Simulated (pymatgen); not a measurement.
# Which substance is it?

The powder pattern below belongs to one of these crystals of the zinc blende type: AlAs (a = 5.66 Å), GaP (a = 5.45 Å), InSb (a = 6.48 Å) or ZnTe (a = 6.10 Å). It was simulated for Mo Kα radiation (0.7107 Å). Which one?

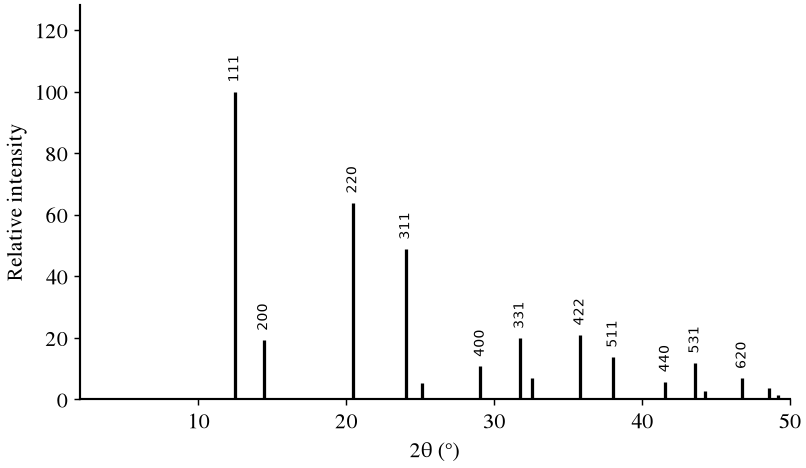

**Answer.** (311) stands at 2θ = 24.03°, so d = 0.7107 / (2 sin 12.015°) = 1.707 Å and a = d√11 = 5.66 Å. That is AlAs.

Run time: 2.5 s on 1 thread of Arm Neoverse N1, shared host (pymatgen, X-ray powder pattern, AlAs).
